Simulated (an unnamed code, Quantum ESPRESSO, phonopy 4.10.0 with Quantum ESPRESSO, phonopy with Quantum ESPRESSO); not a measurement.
# NdN (Fm-3m): zone-centre modes from displaced atoms

Is this structure of NdN (Fm-3m) stable at the zone centre?

Method: DFT PBEsol, scalar-relativistic, plane waves, PseudoDojo norm-conserving, 4f in core pseudopotentials (first level), in Quantum ESPRESSO 7.5.

### 1. Set-up

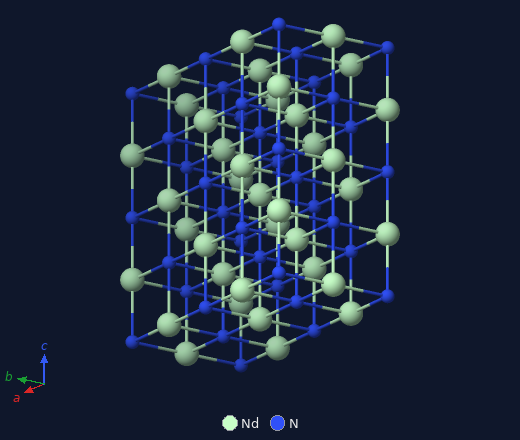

The starting structure, seen from a free direction (neodymium light green, nitrogen blue). 2×1×2 cells are drawn. This picture shows the conventional cell, with its axes. Some periodic images of atoms are drawn too.

Coordinates:

```
Nd N
1.0
    -2.56600    0.00000    2.56600
     0.00000    2.56600    2.56600
    -2.56600    2.56600    0.00000
Nd N
1 1
Direct
  0.50000 0.50000 0.50000
  0.00000 0.00000 0.00000
```

### 2. A probe with smearing

A cheap run with smearing and empty bands tells whether the crystal has a gap, which sets the smearing width and the k meshes later on.

This step: DFT PBEsol, scalar-relativistic, plane waves, norm-conserving pseudopotentials, 4f in core (unnamed code).

Contents of input.yaml:

```yaml
crystal:
  lattice:
    - [-2.566, 0.0, 2.566]
    - [0.0, 2.566, 2.566]
    - [-2.566, 2.566, 0.0]
  atoms:
    - { symbol: Nd, position: [0.5, 0.5, 0.5] }
    - { symbol: "N", position: [0.0, 0.0, 0.0] }
kpoints:
  mp_grid: { grid: [6, 6, 6] }
hamiltonian:
  xc: pbesol
  pseudopotentials:
    kind: nc
    paw: { Nd: "pseudopotentials/pbe/nc/lanthanide_3plus/Nd.nc.paw" }
scf:
  occupations: { method: gaussian, width: 0.1 }
output:
  forces: true
  stress: true
  eigenvalues: true
```

Run with:

```console
> dft run input.yaml --threads 4 --pin off --max-ram 9216MiB --backend cpu --events-out ev --progress --plain --runs-dir out
```

Numbers of over 12 decimals in the logs are rounded to 6 here.

What it wrote:

```text
Warning: <dir> the record states the generating functional pbe (its physics header spells it `PBE`), which answers neither for hamiltonian.xc's functional nor for the pbesol family's — results may be inconsistent (PPs are generated against a specific XC)
Engine: dft, aarch64-unknown-linux-gnu
Pseudopotentials: kind: nc
Pseudopotential: Nd, nc, valence charge 11, recommended cutoff 653.07327 eV (normal), <dir>
Pseudopotential: N, nc, valence charge 5, recommended cutoff 1142.878222 eV (normal), N.nc.paw (PseudoDojo's, or run here from an input of PseudoDojo's: the run reads no file of this project's for it)
Functional definition: PBEsol
  exchange = pbesol_x
  correlation = pbesol_c
Crystal: 2 atoms, lattice volume = 33.791 Å³
Basis set: ecut = 1142.878222 eV, 2975 PW (Γ), exchange–correlation on 90×90×90 points (8 copies of the dense FFT grid, shifted against one another)
[...]
E_xc         = -334.951856
  E_vxc        = -271.927057  (∫ρ·V_xc dr)
  E_ewald      = -1107.275049
  E_smearing   = -0.001804  (= −TS)
  E_closure    = 0.000000  (closes the sum)
  Σ components = -1322.049876   (vs F -1322.049876, Δ=0.00e0)
--- Forces (eV/Å), atoms counted from 1 ---
  atom   1  Nd    -0.00000000    -0.00000000    -0.00000000
  atom   2  N      0.00000000     0.00000000    -0.00000000
  max |Σ_I F_I| component: 1.39e-29 eV/Å
--- Stress (GPa, compression-positive) ---
       -2.208139      -0.000000      -0.000000
       -0.000000      -2.208139       0.000000
       -0.000000       0.000000      -2.208139
  P = ⅓ Tr σ = -2.2081 GPa (-22.081 kbar)
--- Band table (eV; the first three rows and the last of 16) ---
  k-point 0: bands = [... 4 lower, -0.3367, 12.0117, 12.0117, 12.0117, 14.6334, 14.6334, 14.6334, 15.5664]
  k-point 1: bands = [... 4 lower, 0.2199, 10.6917, 11.1715, 11.1715, 14.8870, 15.3021, 15.3021, 16.9242]
  k-point 2: bands = [... 4 lower, 1.1238, 8.9999, 10.0782, 10.0782, 15.8873, 16.8955, 16.8955, 18.7948]
  k-point 15: bands = [... 4 lower, 0.2303, 10.3770, 11.0607, 11.2143, 13.9458, 17.1739, 18.7061, 19.9152]
[key lines of the parts left out:]
SCF converged after 8 iterations
Free energy (F): -1322.049876 eV
Fermi energy:    11.988543 eV
```

It took 0.56 s on 4 threads of Arm Neoverse V1, shared host; peak memory 0.34 GiB.

Numbers from this step:

- pressure: -2.208 GPa
- volume per atom: 16.90 Å³
- gap on the k-mesh: 0 eV

No gap opens on this mesh, so smearing is kept; the start stands at -2.2 GPa.

### 3. The level's own cell, Quantum ESPRESSO PBEsol

A level has its own equilibrium cell, which is sought here. Plane waves with 4f in core potentials: the basis doesn't move with the atoms and converges with the cutoff.

This step: DFT PBEsol, scalar-relativistic, plane waves, PseudoDojo norm-conserving, 4f in core pseudopotentials (Quantum ESPRESSO 7.5).

Contents of relax.py:

```python
import os
import numpy as np
from ase.io import read, write
from ase.calculators.espresso import Espresso, EspressoProfile
from ase.constraints import FixSymmetry
from ase.optimize import BFGS
from ase.filters import FrechetCellFilter

def calculator(label):
    return Espresso(profile=EspressoProfile(command='mpirun -n 4 pw.x -nk 4', pseudo_dir=os.path.abspath('pseudo')), directory=label,
                    pseudopotentials={'Nd': 'Nd.upf', 'N': 'N.upf'}, kpts=(14, 14, 14),
                    input_data=dict(ecutwfc=88.0, ecutrho=352.0, occupations='smearing', smearing='fd', degauss=0.00735, conv_thr=1e-10,
                                    mixing_beta=0.7, electron_maxstep=200, tprnfor=True, tstress=True, input_dft='pbesol'))

atoms = read('POSCAR')
atoms.set_constraint(FixSymmetry(atoms, symprec=1e-3))
atoms.calc = calculator('relax')
opt = BFGS(FrechetCellFilter(atoms), trajectory='relax.traj')
if not opt.run(fmax=0.002, steps=80):
    raise RuntimeError('relaxation not converged')
print('cell', atoms.cell.cellpar().round(4), 'volume per atom', round(atoms.get_volume() / len(atoms), 4))
```

Contents of POSCAR:

```
Nd N 
 1.0000000000000000
    -2.5659999999999998    0.0000000000000000    2.5659999999999998
     0.0000000000000000    2.5659999999999998    2.5659999999999998
    -2.5659999999999998    2.5659999999999998    0.0000000000000000
 Nd  N  
   1   1
Direct
  0.5000000000000000  0.5000000000000000  0.5000000000000000
 -0.0000000000000000  0.0000000000000000 -0.0000000000000000
```

Run with:

```console
> python relax.py
```

What it wrote:

```text
[clock times left out]
Step          Energy          fmax
BFGS:    0    -1322.140924        0.276343
BFGS:    1    -1322.143673        0.187891
BFGS:    2    -1322.145995        0.004005
BFGS:    3    -1322.145997        0.000061
cell [ 3.6069  3.6069  3.6069 60.     60.     60.    ] volume per atom 16.5901
```

The steps of the relaxation:

| step | energy less that of the first step (eV) | volume (Å³) |
| --- | --- | --- |
| 1 | 0.0000 | 33.79 |
| 2 | -0.0027 | 33.59 |
| 3 | -0.0051 | 33.17 |
| 4 | -0.0051 | 33.18 |

| conventional cell, symmetrised | before | after | change |
| --- | --- | --- | --- |
| a (Å) | 5.132 | 5.101 | -0.6 % |
| b (Å) | 5.132 | 5.101 | -0.6 % |
| c (Å) | 5.132 | 5.101 | -0.6 % |
| volume (Å³/atom) | 16.90 | 16.59 | -1.8 % |

Final coordinates:

```
CELL_PARAMETERS angstrom
-2.55045 0.00000 2.55045
0.00000 2.55045 2.55045
-2.55045 2.55045 0.00000
ATOMIC_POSITIONS crystal
Nd 0.50000 0.50000 0.50000
N 0.00000 0.00000 0.00000
```

Numbers from this step:

| Quantity | Value |
| --- | --- |
| volume per atom | 16.59 Å³ |

The cutoff is raised for this step, since the stress converges more slowly than the forces and a low one would shrink the cell.

### 4. Displaced cells, Quantum ESPRESSO PBEsol (own cell)

At the zone centre all cells move alike, so single atoms of the unit cell are moved, by 0.03 Å along the few directions that symmetry leaves unlike.

Contents of forces.py:

```python
import os
import numpy as np
from ase.io import read, write
from ase.calculators.espresso import Espresso, EspressoProfile
from glob import glob

def calculator(label):
    return Espresso(profile=EspressoProfile(command='mpirun -n 4 pw.x -nk 4', pseudo_dir=os.path.abspath('pseudo')), directory=label,
                    pseudopotentials={'Nd': 'Nd.upf', 'N': 'N.upf'}, kpts=(14, 14, 14),
                    input_data=dict(ecutwfc=72.0, ecutrho=288.0, occupations='smearing', smearing='fd', degauss=0.00735, conv_thr=1e-10,
                                    mixing_beta=0.7, electron_maxstep=200, tprnfor=True, tstress=False, input_dft='pbesol'))

forces = []
for name in sorted(glob('POSCAR-*')):
    atoms = read(name, format='vasp')
    atoms.calc = calculator(name.replace('POSCAR', 'disp'))
    forces.append(atoms.get_forces())
    print(name, 'energy', round(atoms.get_potential_energy(), 6), 'eV  largest force', round(float(abs(forces[-1]).max()), 5), 'eV/A', flush=True)
np.save('forces.npy', np.array(forces))
```

Contents of POSCAR:

```
Nd N 
 1.0000000000000000
    -2.5504478999999987    0.0000000000000000    2.5504478999999991
     0.0000000000000000    2.5504478999999991    2.5504478999999982
    -2.5504478999999987    2.5504479000000004    0.0000000000000000
 Nd  N  
   1   1
Direct
  0.4999999999999999  0.5000000000000001  0.5000000000000000
  0.0000000000000000  0.0000000000000000 -0.0000000000000000
```

Contents of displace.py:

```python
import phonopy
from phonopy.interface.calculator import read_crystal_structure, write_supercells_with_displacements

cell, info = read_crystal_structure('POSCAR', interface_mode='vasp')
ph = phonopy.Phonopy(cell, supercell_matrix=[1, 1, 1], primitive_matrix='P')
ph.generate_displacements(distance=0.03)
write_supercells_with_displacements('vasp', ph.supercell, ph.supercells_with_displacements)
ph.save('phonopy_disp.yaml')
print(len(ph.supercells_with_displacements), 'displaced supercells of', len(ph.supercell), 'atoms')
```

Run with:

```console
> python displace.py
> python forces.py
```

What it wrote:

```text
POSCAR-001 energy -1322.141511 eV  largest force 0.00555 eV/A
POSCAR-002 energy -1322.141511 eV  largest force 0.00555 eV/A
```

The largest force component is 0.0056 eV/Å.

### 5. From forces to phonons, Quantum ESPRESSO PBEsol (own cell)

Forces over shifts give the constants, symmetry fills in the rest, and the drift of the forces is removed so that the acoustic modes vanish at Γ.

Contents of phonons.py:

```python
import numpy as np
import phonopy

ph = phonopy.load('phonopy_disp.yaml', produce_fc=False, is_nac=False)
f = np.load('forces.npy')
ph.forces = f - f.mean(axis=1, keepdims=True)
ph.produce_force_constants()
ph.symmetrize_force_constants()
ph.run_qpoints([[0, 0, 0]])
print('THz', np.round(ph.qpoints.frequencies[0], 3))
ph.set_irreps([0, 0, 0], degeneracy_tolerance=0.05)
ph.show_irreps()
```

Run with:

```console
> python phonons.py
```

What it wrote:

```text
THz [-2.237 -2.237 -2.237 -0.    -0.    -0.   ]

-------------------------------
  Irreducible representations
-------------------------------
q-point: [0. 0. 0.]
Point group: m-3m
Point group at q-point: m-3m

Original rotation matrices:

     1         2         3         4         5         6
 --------  --------  --------  --------  --------  --------
  1  0  0  -1  0  0   1  1  1  -1 -1 -1   0  1  0   0 -1  0
  0  1  0   0 -1  0   0  0 -1   0  0  1   1  0  0  -1  0  0
  0  0  1   0  0 -1  -1  0  0   1  0  0  -1 -1 -1   1  1  1

     7         8         9        10        11        12
 --------  --------  --------  --------  --------  --------
  0  0 -1   0  0  1   0  0  1   0  0 -1  -1  0  0   1  0  0
  1  1  1  -1 -1 -1  -1 -1 -1   1  1  1   0 -1  0   0  1  0
  0 -1  0   0  1  0   1  0  0  -1  0  0   1  1  1  -1 -1 -1

    13        14        15        16        17        18
 --------  --------  --------  --------  --------  --------
 -1 -1 -1   1  1  1   0 -1  0   0  1  0   0  0  1   0  0 -1
  0  0  1   0  0 -1  -1  0  0   1  0  0   0  1  0   0 -1  0
  0  1  0   0 -1  0   0  0 -1   0  0  1  -1 -1 -1   1  1  1

    19        20        21        22        23        24
 --------  --------  --------  --------  --------  --------
 -1  0  0   1  0  0  -1 -1 -1   1  1  1   0 -1  0   0  1  0
  0  0 -1   0  0  1   1  0  0  -1  0  0   1  1  1  -1 -1 -1
  0 -1  0   0  1  0   0  0  1   0  0 -1  -1  0  0   1  0  0

    25        26        27        28        29        30
 --------  --------  --------  --------  --------  --------
  1  0  0  -1  0  0   1  1  1  -1 -1 -1   0  1  0   0 -1  0
 -1 -1 -1   1  1  1   0 -1  0   0  1  0   0  0  1   0  0 -1
  0  1  0   0 -1  0   0  0 -1   0  0  1   1  0  0  -1  0  0

    31        32        33        34        35        36
 --------  --------  --------  --------  --------  --------
  0  0 -1   0  0  1  -1 -1 -1   1  1  1   0 -1  0   0  1  0
[...]
37        38        39        40        41        42
 --------  --------  --------  --------  --------  --------
[...]
43        44        45        46        47        48
 --------  --------  --------  --------  --------  --------
[...]
Transformation matrix:

-0.500  0.000 -0.500
 0.000  0.500  0.500
 0.500  0.500  0.000

Rotation matrices after transformation matrix:

     E         i        C4        S4       C4^2       sgh
 --------  --------  --------  --------  --------  --------
[...]
C4        S4       C4^2       sgh       C2        sgd
 --------  --------  --------  --------  --------  --------
[...]
C4^2       sgh       C2        sgd       C3        S6
 --------  --------  --------  --------  --------  --------
[...]
C2        sgd       C3        S6        C4        S4
 --------  --------  --------  --------  --------  --------
[...]
C3        S6        C2        sgd       C3        S6
 --------  --------  --------  --------  --------  --------
[...]
C4        S4        C3        S6        C4        S4
 --------  --------  --------  --------  --------  --------
[...]
0  1  0   0 -1  0   0  0  1   0  0 -1   0  0  1   0  0 -1
  1  0  0  -1  0  0   1  0  0  -1  0  0   0 -1  0   0  1  0

    C3        S6        C2        sgd       C3        S6
 --------  --------  --------  --------  --------  --------
  0 -1  0   0  1  0  -1  0  0   1  0  0   0 -1  0   0  1  0
  0  0  1   0  0 -1   0  0  1   0  0 -1   0  0 -1   0  0  1
 -1  0  0   1  0  0   0  1  0   0 -1  0   1  0  0  -1  0  0

    C2        sgd       C3        S6        C4        S4
 --------  --------  --------  --------  --------  --------
 -1  0  0   1  0  0   0  1  0   0 -1  0   1  0  0  -1  0  0
  0  0 -1   0  0  1   0  0 -1   0  0  1   0  0 -1   0  0  1
  0 -1  0   0  1  0  -1  0  0   1  0  0   0  1  0   0 -1  0

Character table:

  1 (  -2.237): T1u
    ( 3,   0.0) ( 3, 180.0) ( 1,   0.0) ( 1, 180.0) ( 1, 180.0) ( 1,   0.0)
    ( 1,   0.0) ( 1, 180.0) ( 1, 180.0) ( 1,   0.0) ( 1, 180.0) ( 1,   0.0)
    ( 1, 180.0) ( 1,   0.0) ( 1, 180.0) ( 1,   0.0) ( 0,   0.0) ( 0,   0.0)
    ( 1, 180.0) ( 1,   0.0) ( 0,   0.0) ( 0,   0.0) ( 1,   0.0) ( 1, 180.0)
    ( 0,   0.0) ( 0,   0.0) ( 1, 180.0) ( 1,   0.0) ( 0,   0.0) ( 0,   0.0)
    ( 1,   0.0) ( 1, 180.0) ( 0,   0.0) ( 0,   0.0) ( 1,   0.0) ( 1, 180.0)
    ( 0,   0.0) ( 0,   0.0) ( 1, 180.0) ( 1,   0.0) ( 0,   0.0) ( 0,   0.0)
    ( 1, 180.0) ( 1,   0.0) ( 0,   0.0) ( 0,   0.0) ( 1,   0.0) ( 1, 180.0)

  4 (  -0.000): T1u
    ( 3,   0.0) ( 3, 180.0) ( 1,   0.0) ( 1, 180.0) ( 1, 180.0) ( 1,   0.0)
    ( 1,   0.0) ( 1, 180.0) ( 1, 180.0) ( 1,   0.0) ( 1, 180.0) ( 1,   0.0)
    ( 1, 180.0) ( 1,   0.0) ( 1, 180.0) ( 1,   0.0) ( 0,   0.0) ( 0,   0.0)
    ( 1, 180.0) ( 1,   0.0) ( 0,   0.0) ( 0,   0.0) ( 1,   0.0) ( 1, 180.0)
    ( 0,   0.0) ( 0,   0.0) ( 1, 180.0) ( 1,   0.0) ( 0,   0.0) ( 0,   0.0)
    ( 1,   0.0) ( 1, 180.0) ( 0,   0.0) ( 0,   0.0) ( 1,   0.0) ( 1, 180.0)
    ( 0,   0.0) ( 0,   0.0) ( 1, 180.0) ( 1,   0.0) ( 0,   0.0) ( 0,   0.0)
    ( 1, 180.0) ( 1,   0.0) ( 0,   0.0) ( 0,   0.0) ( 1,   0.0) ( 1, 180.0)
```

Worked out from the results:

| Item | Value |
| --- | --- |
| highest optical zone-centre mode (no LO-TO term) | -74.62 cm⁻¹ |
| lowest optical zone-centre mode | -74.62 cm⁻¹ |

No LO-TO term; unit eigenvectors of the mass-weighted matrix. The modes at Γ (shares of kinetic energy by element, %) (negative means imaginary):

| mode | frequency (cm⁻¹) | symmetry | Nd % | N % |
| --- | --- | --- | --- | --- |
| 1 | -74.6 | T1u | 9 | 91 |
| 2 | -74.6 | T1u | 9 | 91 |
| 3 | -74.6 | T1u | 9 | 91 |
| 4 | 0.0 | T1u | 91 | 9 |
| 5 | 0.0 | T1u | 91 | 9 |
| 6 | 0.0 | T1u | 91 | 9 |

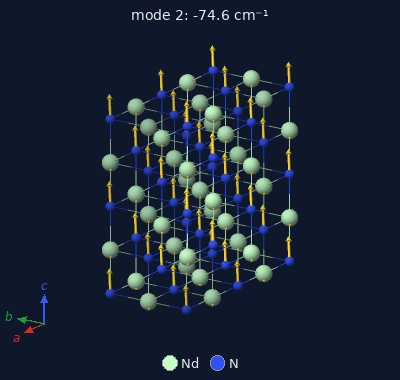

Displacement patterns of mode 2 at Γ; arrows are exaggerated. 2×1×2 conventional cells are drawn. Some periodic images of atoms are drawn too.

The lowest optical mode at Γ is imaginary, 75i cm⁻¹.

### 6. Summary of results

* space group after relaxation: Fm-3m
* highest optical zone-centre mode (no LO-TO term) (first level): -74.6 cm⁻¹

In words: With Quantum ESPRESSO PBEsol the optical modes of NdN at the zone centre lie at 75i cm⁻¹, so the structure is a saddle point at this level. These are harmonic frequencies at zero temperature: anharmonic shifts and linewidths and thermal expansion are left out. Spin-orbit coupling is left out, which can matter for the heavy elements here. The functional closes or nearly closes the gap here, so the crystal was run with smearing as for a metal, whatever it is in nature. The runs are without spin polarisation, although the cell has an odd electron count or an open d or f shell, so a magnetic state was not tested. The 4f electrons are frozen in the core as for a trivalent ion, in files made for PBE, so their moments and any magnetic order are left out.

[Host names and launcher messages were left out of these logs when they were recorded.]

[Logs are printed without paths, hosts, clocks, repeated set-up lines and the standing remarks that a program may print on its own settings, such as how far it seeks lower states.]

[Hosts, paths, dates, database ids (printed as entryN), source tags and the programs' standing remarks are cut or masked in the printed files.]
